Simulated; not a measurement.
# The band structure of SrHfO₃

SrHfO₃, tetragonal, space group P4mm (No. 99); a = 4.099 Å and c = 4.134 Å. These bands were taken from an r²SCAN calculation by the program (a plane-wave cutoff of 600 eV and 6 × 6 × 6 k-points). Dots are the computed points. Zero is the top of the valence band.

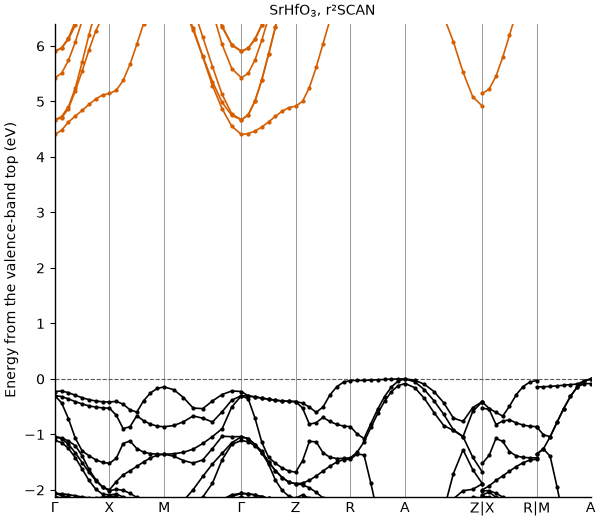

On the lines shown, the highest filled state is at A, the lowest empty one at Γ. The gap between them is 4.40 eV and indirect; the smallest vertical gap is 4.63 eV, at Γ. Spin–orbit coupling is left out; with Hf in the crystal it would split and shift some of these bands, gaps included. The structure is taken as given: this run doesn't tell whether it is the form that the compound takes at room conditions.

Measured cost: 24 s on 4 threads of Arm Neoverse V2, shared host (SCF, dense-mesh levels and bands, from a saved state, r2SCAN, SrHfO3, 5 atoms, k-mesh 6×6×6, cutoff 600 eV, dense mesh 10×10×10). The earlier runs whose files it reads are not counted.
